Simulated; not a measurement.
# C₃H₅Br: a spread of methods and bases

Aim: run C₃H₅Br under a spread of inputs, and see what each costs and gives.

Computed with an electronic-structure code, Gaussian basis. Level: the settings change from run to run.

### 1 The geometry

An earlier PBE0-D4 in a triple-zeta def2 set relaxation fixed the geometry.

SMILES `C=CCBr`, 9 atoms, charge 0, spin multiplicity 1.

Atoms are counted from 1 here; the program's logs count them from 0.

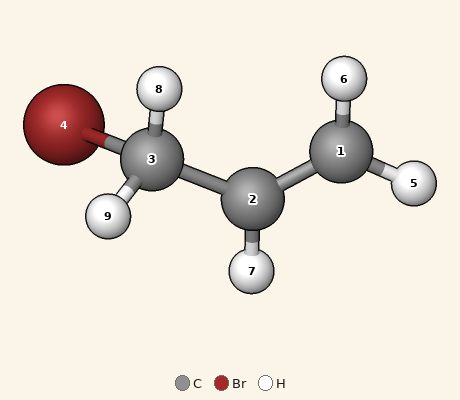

The structure; carbon grey, bromine red, hydrogen white; atoms are numbered from 1 in the order of the file.

### 2 wB97X/cc-pVTZ-DK

in.yaml reads:

```yaml
crystal:
  periodic: [false, false, false]
  atoms:
    - {symbol: C, position_ang: [-0.297273, 1.314140, -0.460864]}
    - {symbol: C, position_ang: [0.354107, 0.160085, -0.423311]}
    - {symbol: C, position_ang: [0.153346, -0.853416, 0.634035]}
    - {symbol: Br, position_ang: [-0.588913, -2.506691, -0.117766]}
    - {symbol: H, position_ang: [-0.112283, 2.042086, -1.241552]}
    - {symbol: H, position_ang: [-1.038995, 1.570456, 0.288955]}
    - {symbol: H, position_ang: [1.083381, -0.082617, -1.191187]}
    - {symbol: H, position_ang: [-0.551830, -0.526239, 1.394713]}
    - {symbol: H, position_ang: [1.086959, -1.164104, 1.099878]}
basis:
  gaussian: {orbitals: cc-pVTZ-DK}
hamiltonian: {xc: {name: wB97X}}
```

Started as:

```
dft run in.yaml --threads 4 --pin off --events-out ev --progress --plain --max-ram 10444MiB
```

The program printed:

```text
Functional definition: wB97X
  name "wB97X"
  cite "Chai & Head-Gordon, J. Chem. Phys. 128, 084106 (2008) doi:10.1063/1.2834918"
  cite "Becke, J. Chem. Phys. 107, 8554 (1997) doi:10.1063/1.475007"
  parameter omega = 0.3/bohr
  parameter cx = 0.157706
  parameter cx1 = 0.726479
  parameter cx2 = 1.04760
  parameter cx3 = -5.70635
  parameter cx4 = 13.2794
  parameter css1 = -4.33879
  parameter css2 = 18.2308
  parameter css3 = -31.7430
  parameter css4 = 17.2901
  parameter cos1 = 2.37031
  parameter cos2 = -11.3995
  parameter cos3 = 6.58405
  parameter cos4 = -3.78132
  # The coefficients of nought are those of the uniform gas.
  exchange = spin_sum(e_x_unif_sr(omega)*poly(b97_u_x, 1 - cx, cx1, cx2, cx3, cx4)) + cx*exact_x_sr(omega)
      + exact_x_lr(omega)
  correlation = spin_sum(e_c_pw_same_spin*poly(b97_u_same, 1, css1, css2, css3, css4))
      + integral(e_c_pw_opposite_spin*poly(b97_u_opposite, 1, cos1, cos2, cos3, cos4))
1184 factors; their error is unknown
273 factors; integrals over basis functions are off by at most 1.5e-5 eV
mean field evaluation 1: about -74113.0526 eV, gradient 3.2e1 eV
mean field evaluation 2: about -74114.4207 eV, gradient 2.2e1 eV
mean field evaluation 4: about -74115.5025 eV, gradient 1.3e0 eV
mean field evaluation 8: about -74115.6836 eV, gradient 3.1e-1 eV
mean field evaluation 16: about -74115.6837 eV, gradient 4.0e-5 eV
mean field -74115.68367874 eV, -2723.7011377789 hartree, gradient 4.0e-5 eV, S^2 0.000000; 0 other end points of the search recorded, 0 dependent functions left out
reference -74115.68364942 eV, -2723.7011367013 hartree; 29, 29 occupied and 174, 174 virtual orbitals, 1184 factors
Total energy: -74115.68364942 eV, -2723.7011367013 hartree
Relativity: scalar
```

It took 3.8 s on 4 threads of Intel Xeon Platinum 8488C, shared host; peak memory 0.49 GiB.

### 3 wB97M-V/def2-TZVPD

Set apart from the defaults: charge +1, multiplicity 2, atoms shaken by 0.08 Å.

in.yaml reads:

```yaml
crystal:
  periodic: [false, false, false]
  atoms:
    - {symbol: C, position_ang: [-0.236510, 1.444487, -0.443675]}
    - {symbol: C, position_ang: [0.386467, 0.180618, -0.378768]}
    - {symbol: C, position_ang: [0.163335, -0.814237, 0.604747]}
    - {symbol: Br, position_ang: [-0.618684, -2.583888, -0.076388]}
    - {symbol: H, position_ang: [-0.130669, 1.919258, -1.137323]}
    - {symbol: H, position_ang: [-0.988649, 1.598198, 0.187396]}
    - {symbol: H, position_ang: [1.131568, -0.177999, -1.197038]}
    - {symbol: H, position_ang: [-0.664275, -0.574669, 1.359957]}
    - {symbol: H, position_ang: [0.985375, -1.007862, 1.016517]}
basis:
  gaussian: {orbitals: def2-TZVPD}
total_charge: 1
magnetization: {spin_polarized: true, initial_magnetization: 1}
hamiltonian: {xc: {name: wB97M-V}}
output: {forces: true}
```

Same command.

The program printed:

```text
Functional definition: wB97M-V
  name "wB97M-V"
  cite "Mardirossian & Head-Gordon, J. Chem. Phys. 144, 214110 (2016) doi:10.1063/1.4952647"
  cite "Becke, J. Chem. Phys. 107, 8554 (1997) doi:10.1063/1.475007"
  cite "Vydrov & Van Voorhis, J. Chem. Phys. 133, 244103 (2010) doi:10.1063/1.3521275"
  # Of w^i u^j: cxij and so on, Table III.
  parameter omega = 0.3/bohr
  parameter cx = 0.15
  parameter cx01 = 1.007
  parameter cx10 = 0.259
  parameter css00 = 0.443
  parameter css04 = -1.437
  parameter css10 = -4.535
  parameter css20 = -3.390
  parameter css43 = 4.278
  parameter cos00 = 1.000
  parameter cos10 = 1.358
  parameter cos20 = 2.924
  parameter cos21 = -8.812
  parameter cos60 = -1.390
  parameter cos61 = 9.142
  parameter b = 6.0
  parameter c = 0.01
  gx(w, u) = 1 - cx + cx01*u + cx10*w
  gss(w, u) = css00 + css04*u^4 + css10*w + css20*w^2 + css43*w^4*u^3
  gos(w, u) = cos00 + cos10*w + (cos20 + cos21*u)*w^2 + (cos60 + cos61*u)*w^6
  exchange = spin_sum(e_x_unif_sr(omega)*gx(b97_w, b97_u_x)) + cx*exact_x_sr(omega) + exact_x_lr(omega)
  correlation = spin_sum(e_c_pw_mod_same_spin*gss(b97_w, b97_u_same))
      + integral(e_c_pw_mod_opposite_spin*gos(b97_w_opposite, b97_u_opposite)) + vv10(b, c)
1226 factors; their error is unknown
390 factors; integrals over basis functions are off by at most 2.6e-5 eV
mean field evaluation 1: about -73210.1286 eV, gradient 4.5e1 eV
mean field evaluation 2: about -73204.9847 eV, gradient 5.3e1 eV
mean field evaluation 4: about -73220.5124 eV, gradient 2.8e0 eV
mean field evaluation 8: about -73220.6163 eV, gradient 4.9e-1 eV
mean field evaluation 16: about -73220.9857 eV, gradient 8.7e-2 eV
mean field evaluation 32: about -73220.1278 eV, gradient 9.4e0 eV
mean field -73221.14559023 eV, -2690.8274693659 hartree, gradient 2.2e-5 eV, S^2 0.758213; 4 other end points of the search recorded, 0 dependent functions left out
the calculation of the forces begins
reference -73221.14564280 eV, -2690.8274712977 hartree; 29, 28 occupied and 184, 185 virtual orbitals, 1226 factors
Total energy: -73221.14564280 eV, -2690.8274712977 hartree
Atom 0 at    -0.236510     1.444487    -0.443675 Å, force     0.025647   -11.441659    10.687064 eV/Å
Atom 1 at     0.386467     0.180618    -0.378768 Å, force     1.400917    -0.903751    -2.787269 eV/Å
Atom 2 at     0.163335    -0.814237     0.604747 Å, force    -9.240820     0.985561    -0.853312 eV/Å
Atom 3 at    -0.618684    -2.583888    -0.076388 Å, force     0.859771     1.305976    -0.163598 eV/Å
Atom 4 at    -0.130669     1.919258    -1.137323 Å, force     2.556424    10.117312   -13.701151 eV/Å
Atom 5 at    -0.988649     1.598198     0.187396 Å, force    -2.839234     1.072072     2.829362 eV/Å
Atom 6 at     1.131568    -0.177999    -1.197038 Å, force    -1.236013     1.148241     1.287955 eV/Å
Atom 7 at    -0.664275    -0.574669     1.359957 Å, force     1.550710     0.038472    -0.921915 eV/Å
Atom 8 at     0.985375    -1.007862     1.016517 Å, force     6.922599    -2.322224     3.622863 eV/Å
Dipole moment:     0.364387     1.696162    -0.064250 e Å
```

Wall time 30 s (4 threads of Intel Xeon Platinum 8488C, shared host); peak memory 1.4 GiB.

Largest force 17.223 eV/Å, ⟨S²⟩ 0.758.

### 4 BHLYP/def2-TZVP

Options: atoms shaken by 0.15 Å, density fitting with cc-pVTZ-jkfit, a point charge of 2.00 e beside it, D3(BJ) with three-body dispersion.

in.yaml reads:

```yaml
crystal:
  periodic: [false, false, false]
  atoms:
    - {symbol: C, position_ang: [-0.498261, 1.437826, -0.595634]}
    - {symbol: C, position_ang: [0.213904, 0.321964, -0.544450]}
    - {symbol: C, position_ang: [0.113908, -0.732814, 0.664204]}
    - {symbol: Br, position_ang: [-0.910288, -2.512342, -0.347686]}
    - {symbol: H, position_ang: [-0.280880, 1.899682, -1.452035]}
    - {symbol: H, position_ang: [-1.000628, 1.560344, 0.342874]}
    - {symbol: H, position_ang: [1.215814, 0.136072, -1.393904]}
    - {symbol: H, position_ang: [-0.414765, -0.423637, 1.198564]}
    - {symbol: H, position_ang: [1.204830, -1.051725, 1.151065]}
basis:
  gaussian: {orbitals: def2-TZVP, fitting: {mean_field: cc-pVTZ-jkfit}, point_charges: [{charge: 2.00, position_ang: [5.295, 0.026, 0.509]}]}
hamiltonian: {xc: {name: BHLYP}, dispersion: d3bjatm}
output: {forces: true}
```

The command is unchanged.

The program printed, cut to the lines that bear on the results:

```text
Functional definition: BHLYP
  name "BHLYP"
  cite "Becke, J. Chem. Phys. 98, 1372 (1993) doi:10.1063/1.464304"
  cite "Becke, Phys. Rev. A 38, 3098 (1988) doi:10.1103/PhysRevA.38.3098"
  cite "Lee, Yang & Parr, Phys. Rev. B 37, 785 (1988) doi:10.1103/PhysRevB.37.785"
[...]
594 factors; integrals over basis functions are off by at most 3.4e-1 eV
[...]
mean field -73232.24468178 eV, -2691.2353534571 hartree, gradient 4.2e-5 eV, S^2 0.000000; 0 other end points of the search recorded, 0 dependent functions left out
[...]
reference -73232.24485798 eV, -2691.2353599324 hartree; 29, 29 occupied and 142, 142 virtual orbitals, 594 factors
Total energy: -73232.48987731 eV, -2691.2443642266 hartree
Atom 0 at    -0.498261     1.437826    -0.595634 Å, force     1.374061    -4.130992     3.033381 eV/Å
Atom 1 at     0.213904     0.321964    -0.544450 Å, force     4.039744    -2.613296     0.069570 eV/Å
Atom 2 at     0.113908    -0.732814     0.664204 Å, force    16.221797    -8.018622   -17.320531 eV/Å
Atom 3 at    -0.910288    -2.512342    -0.347686 Å, force     1.568757     2.206725     1.643174 eV/Å
Atom 4 at    -0.280880     1.899682    -1.452035 Å, force    -0.363136     3.149698    -2.456677 eV/Å
Atom 5 at    -1.000628     1.560344     0.342874 Å, force    -1.171183     1.236633    -0.720506 eV/Å
Atom 6 at     1.215814     0.136072    -1.393904 Å, force    -3.731721     0.233138     2.487126 eV/Å
Atom 7 at    -0.414765    -0.423637     1.198564 Å, force   -14.458984     7.457805    14.838162 eV/Å
Atom 8 at     1.204830    -1.051725     1.151065 Å, force    -3.405098     0.502191    -1.532656 eV/Å
Dipole moment:    -0.233641     0.430776     0.123024 e Å
```

Run time: 1.1 s. Hardware: 4 threads of Intel Xeon Platinum 8488C, shared host.

Largest force 25.049 eV/Å, dipole 2.43 D.

### 5 wB97X/cc-pVTZ

This run has atoms shaken by 0.03 Å, the search for lower states set to off.

in.yaml reads:

```yaml
crystal:
  periodic: [false, false, false]
  atoms:
    - {symbol: C, position_ang: [-0.330464, 1.277867, -0.479065]}
    - {symbol: C, position_ang: [0.350569, 0.153498, -0.378781]}
    - {symbol: C, position_ang: [0.173722, -0.845232, 0.656206]}
    - {symbol: Br, position_ang: [-0.557506, -2.519047, -0.128309]}
    - {symbol: H, position_ang: [-0.056383, 2.070142, -1.218355]}
    - {symbol: H, position_ang: [-1.078105, 1.593742, 0.246775]}
    - {symbol: H, position_ang: [1.139268, -0.057780, -1.181375]}
    - {symbol: H, position_ang: [-0.531288, -0.525841, 1.393375]}
    - {symbol: H, position_ang: [1.081123, -1.130103, 1.056377]}
basis:
  gaussian: {orbitals: cc-pVTZ}
hamiltonian: {xc: {name: wB97X}}
scf: {lower_state_search: off}
```

Launched as before.

The program printed, cut to the lines that bear on the results:

```text
Functional definition: wB97X
  name "wB97X"
  cite "Chai & Head-Gordon, J. Chem. Phys. 128, 084106 (2008) doi:10.1063/1.2834918"
  cite "Becke, J. Chem. Phys. 107, 8554 (1997) doi:10.1063/1.475007"
[...]
  # The coefficients of nought are those of the uniform gas.
[...]
      + exact_x_lr(omega)
[...]
      + integral(e_c_pw_opposite_spin*poly(b97_u_opposite, 1, cos1, cos2, cos3, cos4))
[...]
1188 factors; their error is unknown
273 factors; integrals over basis functions are off by at most 1.6e-5 eV
[...]
mean field -73240.36587007 eV, -2691.5338016219 hartree, gradient 2.7e-6 eV, S^2 0.000000; 0 other end points of the search recorded, 0 dependent functions left out
reference -73240.36584069 eV, -2691.5338005424 hartree; 29, 29 occupied and 174, 174 virtual orbitals, 1188 factors
Total energy: -73240.36584069 eV, -2691.5338005424 hartree
Checks for a lower state left out: stability, starts, cluster_reference, orbital_swaps, neighbouring_geometries, increment
```

Wall time 2.1 s (4 threads of Intel Xeon Platinum 8488C, shared host).

[end of part 1 of 2]
